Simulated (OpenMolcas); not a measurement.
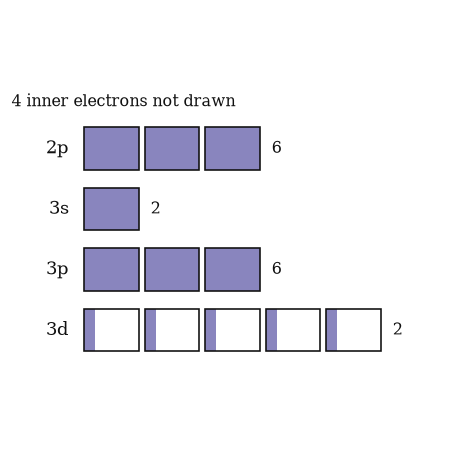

The outer shells of the leading configuration of the lowest level: a box for each of the 2l + 1 orbitals, shaded by the share of the shell that is filled, with the electron count at the right.

## Multiconfigurational calculation for Cr⁴⁺

- system: Cr⁴⁺, among 6 point charges of −1.5 e at 2.15 Å, octahedron (Oh), whose field is part of the energies.
- method: state-averaged CASSCF, active space 2 electrons in the shell 3d, basis ANO-RCC-VDZP, DKH2 scalar Hamiltonian, spin-orbit coupling by RASSI with atomic mean-field integrals (OpenMolcas)

## The input
```
&GATEWAY
Coord
1

Cr 0.0 0.0 0.0
Basis=ANO-RCC-VDZP
Group=XYZ
NoMove
AngMom=0.0 0.0 0.0
AMFI
XField
3 Angstrom 0
2.150000 0.000000 0.000000 -1.500000
0.000000 2.150000 0.000000 -1.500000
0.000000 0.000000 2.150000 -1.500000
&SEWARD
&RASSCF
FileOrb=start.orb
Symmetry=1
Spin=3
nActEl=2 0 0
Inactive=3 6
Ras2=5 0
CIRoot=10 10 1
SDav=10
CIMx=300
Iter=120 100
PrWF=0.3
OrbListing=Nothing
MaxOrb=0
>>> COPY $Project.JobIph JOB001
&RASSCF
FileOrb=start.orb
Symmetry=1
Spin=1
nActEl=2 0 0
Inactive=3 6
Ras2=5 0
CIRoot=15 15 1
SDav=15
CIMx=300
Iter=120 100
PrWF=0.3
OrbListing=Nothing
MaxOrb=0
>>> COPY $Project.JobIph JOB002
&RASSI
NrOfJobIphs=2 10 15
1 2 3 4 5 6 7 8 9 10
1 2 3 4 5 6 7 8 9 10 11 12 13 14 15
IphNames
JOB001
JOB002
EJob
SpinOrbit
DIPRint=1.0
SOCoupling=1000.0
Subsets=2
Property=9
'ANGMOM' 1 'ANGMOM' 2 'ANGMOM' 3 'MLTPL  1' 1 'MLTPL  1' 2 'MLTPL  1' 3
'AMFI' 1 'AMFI' 2 'AMFI' 3
SOProperty=3
'ANGMOM' 1 'ANGMOM' 2 'ANGMOM' 3
```

The file start.orb holds starting orbitals from an earlier step. A driver script formed the levels outside the program, from RASSI's spin-orbit matrix and the active-space energies, averaged over the components of each term or state.

Hardware: 1 thread of Arm Neoverse V1, 24 GiB of memory available, shared host.

Command:
```bash
OMP_NUM_THREADS=1 MOLCAS_MEM=1689 MOLCAS_PROJECT=a pymolcas a.inp > a.log  # once for each step of the input, in one work folder
```

## The program's output (extracts)
```
--- SEWARD ---
Basis set label: CR.ANO-RCC...5S4P2D1F.

      Electronic valence basis set:
      ------------------
      Associated Effective Charge  24.000000 au
      Associated Actual Charge     24.000000 au
      Nuclear Model: Point charge

      Shell  nPrim  nBasis  Cartesian Spherical Contaminant
         s      21       5        X
         p      15       4        X
         d      10       2                 X
         f       6       1                 X
                  Relativistic Douglas-Kroll-Hess integrals:
                    - DKH order of Hamiltonian: 2
                    - DKH order of Properties : 0
                  Atomic mean-field integrals
--- RASSCF ---
Wave function specifications:
      -----------------------------

      Number of closed shell electrons          18
      Number of electrons in active shells       2
      Max number of holes in RAS1 space          0
      Max nr of electrons in RAS3 space          0
      Number of inactive orbitals                9
      Number of active orbitals                  5
      Number of secondary orbitals              20
      Spin quantum number                      1.0
      State symmetry                             1
Orbital specifications:
      -----------------------

      Symmetry species                           1   2
                                                ag  au
      Frozen orbitals                            0   0
      Inactive orbitals                          3   6
      Active orbitals                            5   0
      RAS1 orbitals                              0   0
      RAS2 orbitals                              5   0
      RAS3 orbitals                              0   0
      Secondary orbitals                         7  13
      Deleted orbitals                           0   0
      Number of basis functions                 15  19
      Number of CSFs                            10
      Number of root(s) required                10
      Iter CI   SX   CI       RASSCF       Energy    max ROT     max BLB   max BLB  Level Ln srch  Step   QN
          iter iter root      energy       change     param      element    value   shift minimum  type update
 Nr of preliminary CI iterations:   1
      Total energies have been shifted. Add                -1000.00 au
        1   1    6    0   -54.38305007    0.00E+00  -2.93E-01*   4  10 2 -5.93E-01*  0.00   0.00    SX    NO
        2   1    5    0   -54.82088370   -4.38E-01* -3.25E-02    6  12 2  1.77E-01*  0.01   0.00    SX    NO
        3   1    5    0   -54.83212326   -1.12E-02*  2.54E-02    4  10 2 -2.98E-02*  0.00   0.00    SX    NO
        4   1    5    0   -54.83323825   -1.11E-03*  1.04E-02    5  11 2  1.51E-02*  0.00   0.00    SX    NO
        5   1    4    0   -54.83343145   -1.93E-04* -3.18E-03    6  12 2 -6.30E-03*  0.00   0.70    QN   YES
        6   1    3    0   -54.83347759   -4.61E-05* -6.95E-05    4  10 2 -8.22E-05   0.00   1.02    QN   YES
        7   1    2    0   -54.83347761   -1.67E-08* -3.45E-07    3  10 1  3.25E-06   0.00   1.00    QN   YES
        8   1    2    0   -54.83347761   -1.59E-12   4.07E-08    3  10 1  3.61E-07   0.00   2.50    QN   YES
      Convergence after  8 iterations
        9   1    2    0   -54.83347761   -1.59E-12   4.07E-08    2  10 1 -1.42E-08   0.00   2.50    QN   YES
      Natural orbitals and occupation numbers for root  1
      sym 1:   0.980733  -0.000000   0.019267   0.980733   0.019267
      Natural orbitals and occupation numbers for root  2
      sym 1:   0.037812   0.962188   0.037812   0.962188  -0.000000
      Natural orbitals and occupation numbers for root  3
      sym 1:   0.983866   0.983866   0.000000   0.016134   0.016134
::    RASSCF root number  1 Total energy:  -1054.86435111
::    RASSCF root number  2 Total energy:  -1054.86435111
::    RASSCF root number  3 Total energy:  -1054.86435111
::    RASSCF root number  4 Total energy:  -1054.85808626
::    RASSCF root number  5 Total energy:  -1054.85808626
::    RASSCF root number  6 Total energy:  -1054.85808626
::    RASSCF root number  7 Total energy:  -1054.85035330
::    RASSCF root number  8 Total energy:  -1054.77237023
::    RASSCF root number  9 Total energy:  -1054.77237023
::    RASSCF root number 10 Total energy:  -1054.77237023
--- RASSCF ---
Wave function specifications:
      -----------------------------

      Number of closed shell electrons          18
      Number of electrons in active shells       2
      Max number of holes in RAS1 space          0
      Max nr of electrons in RAS3 space          0
      Number of inactive orbitals                9
      Number of active orbitals                  5
      Number of secondary orbitals              20
      Spin quantum number                      0.0
      State symmetry                             1
Orbital specifications:
      -----------------------

      Symmetry species                           1   2
                                                ag  au
      Frozen orbitals                            0   0
      Inactive orbitals                          3   6
      Active orbitals                            5   0
      RAS1 orbitals                              0   0
      RAS2 orbitals                              5   0
      RAS3 orbitals                              0   0
      Secondary orbitals                         7  13
      Deleted orbitals                           0   0
      Number of basis functions                 15  19
      Number of CSFs                            15
      Number of root(s) required                15
      Iter CI   SX   CI       RASSCF       Energy    max ROT     max BLB   max BLB  Level Ln srch  Step   QN
          iter iter root      energy       change     param      element    value   shift minimum  type update
 Nr of preliminary CI iterations:   1
      Total energies have been shifted. Add                -1000.00 au
        1   1    3    0   -54.74841942    0.00E+00   1.74E-02    4  11 1 -8.41E-03*  0.00   0.00    SX    NO
        2   1    4    0   -54.74895830   -5.39E-04*  4.99E-03    6  10 2 -8.59E-03*  0.00   0.00    SX    NO
        3   1    4    0   -54.74901307   -5.48E-05*  2.23E-03    6  10 2  3.29E-03*  0.00   0.00    SX    NO
        4   1    4    0   -54.74902260   -9.54E-06* -9.37E-04    6  10 2 -1.40E-03*  0.00   0.00    SX    NO
        5   1    4    0   -54.74902432   -1.71E-06* -2.78E-04    6  10 2  5.92E-04*  0.00   0.70    QN   YES
        6   1    2    0   -54.74902469   -3.71E-07* -1.99E-07    6  10 2  7.41E-07   0.00   1.00    QN   YES
        7   1    1    0   -54.74902469   -4.55E-13  -1.50E-10    3  10 1 -3.25E-08   0.00   1.00    QN   YES
      Convergence after  7 iterations
        8   1    1    0   -54.74902469   -1.59E-12  -1.50E-10    3  10 1 -3.23E-08   0.00   1.00    QN   YES
      Natural orbitals and occupation numbers for root  1
      sym 1:   0.287409   0.659011   0.475687   0.568693   0.009200
      Natural orbitals and occupation numbers for root  2
      sym 1:   0.624144   0.592952   0.422093   0.359926   0.000885
      Natural orbitals and occupation numbers for root  3
      sym 1:   0.589087   0.425217   0.000049   0.578454   0.407193
::    RASSCF root number  1 Total energy:  -1054.78910545
::    RASSCF root number  2 Total energy:  -1054.78910545
::    RASSCF root number  3 Total energy:  -1054.78910545
::    RASSCF root number  4 Total energy:  -1054.78569597
::    RASSCF root number  5 Total energy:  -1054.78569597
::    RASSCF root number  6 Total energy:  -1054.74939598
::    RASSCF root number  7 Total energy:  -1054.74939598
::    RASSCF root number  8 Total energy:  -1054.74939598
::    RASSCF root number  9 Total energy:  -1054.74499385
::    RASSCF root number 10 Total energy:  -1054.74499385
::    RASSCF root number 11 Total energy:  -1054.74499385
::    RASSCF root number 12 Total energy:  -1054.74444798
::    RASSCF root number 13 Total energy:  -1054.74444798
::    RASSCF root number 14 Total energy:  -1054.74374457
::    RASSCF root number 15 Total energy:  -1054.58085196
--- RASSI ---
SPIN-FREE ENERGIES:
  (Shifted by EMIN (a.u.) =      -1054.8643511096)

 SF State       Relative EMIN(au)   Rel lowest level(eV)    D:o, cm**(-1)      L_eff

     1             0.0000000000        0.0000000000              0.0000         3.0
     2             0.0000000000        0.0000000000              0.0000         3.0
     3             0.0000000000        0.0000000000              0.0000         3.0
     4             0.0062648493        0.1704752353           1374.9755         3.0
     5             0.0062648493        0.1704752353           1374.9755         3.0
     6             0.0062648493        0.1704752353           1374.9755         3.0
     7             0.0139978112        0.3808998472           3072.1645         3.0
    11             0.0752456557        2.0475386008          16514.5125         2.0
    12             0.0752456557        2.0475386008          16514.5125         2.0
    13             0.0752456557        2.0475386008          16514.5125         2.0
    14             0.0786551359        2.1403152837          17262.8070         2.1
    15             0.0786551359        2.1403152837          17262.8070         2.1
    10             0.0919808806        2.5029272680          20187.4699         1.0
     8             0.0919808806        2.5029272680          20187.4699         1.0
     9             0.0919808806        2.5029272680          20187.4699         1.0
    16             0.1149551294        3.1280884282          25229.7347         4.0
    17             0.1149551294        3.1280884282          25229.7347         4.0
    18             0.1149551294        3.1280884282          25229.7347         4.0
    19             0.1193572597        3.2478764949          26195.8906         4.0
    20             0.1193572597        3.2478764949          26195.8906         4.0
    21             0.1193572597        3.2478764949          26195.8906         4.0
    22             0.1199031306        3.2627303994          26315.6954         3.9
    23             0.1199031306        3.2627303994          26315.6954         3.9
    24             0.1206065369        3.2818710591          26470.0752         4.0
    25             0.2834991538        7.7144049735          62220.8723         0.1
     Dipole printing threshold changed to   1.00000000E+00
Eigenvalues of complex Hamiltonian:
   -----------------------------------
  (Shifted by EMIN (a.u.) =      -1054.8643511096)

 SO State       Relative EMIN(au)   Rel lowest level(eV)    D:o, cm**(-1)     J-value

     1            -0.0020022850        0.0000000000              0.0000         1.7
     2            -0.0020022850        0.0000000000              0.0000         1.9
     3            -0.0015128192        0.0133190434            107.4253         2.0
     4            -0.0015128192        0.0133190434            107.4253         2.0
     5            -0.0015128192        0.0133190434            107.4253         2.1
     6             0.0007663659        0.0753388302            607.6486         2.6
     7             0.0007663659        0.0753388302            607.6486         2.8
     8             0.0007663659        0.0753388302            607.6486         2.7
     9             0.0022926111        0.1168700759            942.6207         3.2
    10             0.0054957694        0.2040324540           1645.6327         2.4
    11             0.0055926410        0.2066684640           1666.8936         2.3
    12             0.0055926410        0.2066684640           1666.8936         2.4
    13             0.0055926410        0.2066684640           1666.8936         2.4
    14             0.0070188265        0.2454769485           1979.9051         3.2
    15             0.0070188265        0.2454769485           1979.9051         2.2
    16             0.0070188265        0.2454769485           1979.9051         3.2
    17             0.0074077740        0.2560607493           2065.2692         2.8
    18             0.0074077740        0.2560607493           2065.2692         3.2
    19             0.0145379789        0.4500835107           3630.1683         2.8
    20             0.0145379789        0.4500835107           3630.1683         3.1
    21             0.0145379789        0.4500835107           3630.1683         2.8
    22             0.0750610900        2.0970012623          16913.4558         1.8
    23             0.0750610900        2.0970012623          16913.4558         1.7
    24             0.0750610900        2.0970012623          16913.4558         1.2
    25             0.0783678426        2.1869825848          17639.2041         2.0
    26             0.0783678426        2.1869825848          17639.2041         1.3
    27             0.0903638212        2.5134097927          20272.0171         0.0
    28             0.0912091266        2.5364117247          20457.5402         0.6
    29             0.0912091266        2.5364117247          20457.5402         0.6
    30             0.0912091266        2.5364117247          20457.5402         1.0
    31             0.0930157538        2.5855725541          20854.0490         1.0
    32             0.0930157538        2.5855725541          20854.0490         1.8
    33             0.0930157538        2.5855725541          20854.0490         1.8
    34             0.0930981421        2.5878144552          20872.1312         1.0
    35             0.0930981421        2.5878144552          20872.1312         2.0
    36             0.1149806018        3.1832665160          25674.7759         3.0
    37             0.1149806018        3.1832665160          25674.7759         3.5
    38             0.1149806018        3.1832665160          25674.7759         3.1
    39             0.1193777505        3.3029190282          26639.8385         2.7
    40             0.1193777505        3.3029190282          26639.8385         3.2
    41             0.1193777505        3.3029190282          26639.8385         3.6
Weights of the five most important spin-orbit-free states for each spin-orbit state.

 SO State  Total energy (au)           Spin-free states, spin, and weights
 -------------------------------------------------------------------------------------------------------
    1        -0.002002       2 1.0  0.3905    3 1.0  0.2981    1 1.0  0.2262    4 1.0  0.0392    5 1.0  0.0294
    2        -0.002002       1 1.0  0.3837    3 1.0  0.3118    2 1.0  0.2193    6 1.0  0.0404    5 1.0  0.0269
    3        -0.001513       3 1.0  0.5508    1 1.0  0.2999    2 1.0  0.1029    5 1.0  0.0207    4 1.0  0.0126
    4        -0.001513       2 1.0  0.4448    1 1.0  0.3034    3 1.0  0.2053    6 1.0  0.0194    4 1.0  0.0151
    5        -0.001513       2 1.0  0.4059    1 1.0  0.3502    3 1.0  0.1974    4 1.0  0.0173    5 1.0  0.0139
    6         0.000766       3 1.0  0.4546    1 1.0  0.3106    2 1.0  0.1744    6 1.0  0.0280    5 1.0  0.0199
    7         0.000766       3 1.0  0.4674    2 1.0  0.3093    1 1.0  0.1629    4 1.0  0.0294    5 1.0  0.0288
    8         0.000766       1 1.0  0.4661    2 1.0  0.4558    6 1.0  0.0303    4 1.0  0.0185    3 1.0  0.0176
    9         0.002293       2 1.0  0.3333    3 1.0  0.3333    1 1.0  0.3333   24 0.0  0.0002   10 1.0  0.0000
   10         0.005496       4 1.0  0.3333    5 1.0  0.3333    6 1.0  0.3333    7 1.0  0.0000    1 1.0  0.0000
   11         0.005593       6 1.0  0.4460    5 1.0  0.4420    7 1.0  0.0618    3 1.0  0.0179    1 1.0  0.0167
   12         0.005593       4 1.0  0.4424    6 1.0  0.3786    5 1.0  0.0709    7 1.0  0.0618    2 1.0  0.0207
```

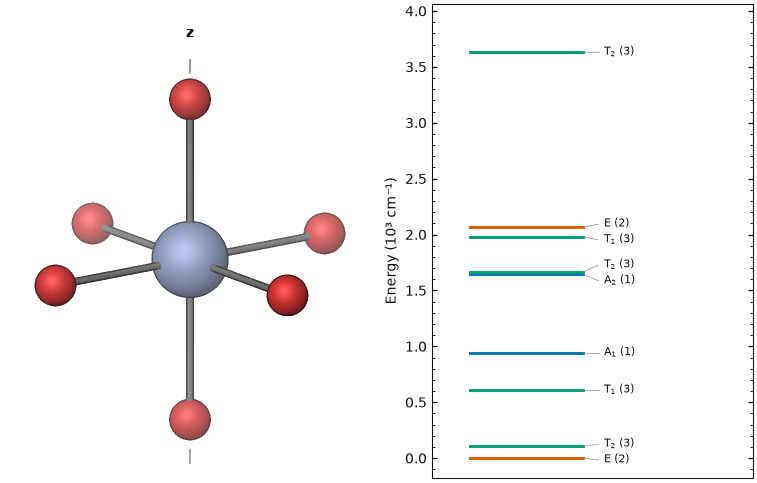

Cr⁴⁺ (3d²) among 6 point charges of −1.5 e at 2.15 Å, arranged as: octahedron (Oh), with its levels. Labels give the representation in O, Td, D4 or D3 as the site allows (double group for half-integer spin) where it could be assigned and, in brackets, the degeneracy; spin-free states, where drawn, share the zero of the spin-orbit levels. The ground level is E, doubly degenerate, 100 % from states of spin multiplicity 3. Its principal g values are all close to zero. The next level lies at 107 cm⁻¹ (T₂).

## Key numbers

| quantity | value |
| --- | --- |
| outcome | converged |
| energy of the lowest spin-free term | −1054.86435 hartree |
| energy of the lowest spin-orbit level | −1054.86635 hartree |
| largest spread among components of a term | 0.0 cm⁻¹ |
| wall time | 4.9 s |
| peak memory | 0.35 GiB |

## Remarks

Without dynamic correlation the splittings between terms come out too large, often by 20 to 50 %. Caveats: point charges lack covalency, field too small at true ligand charges.
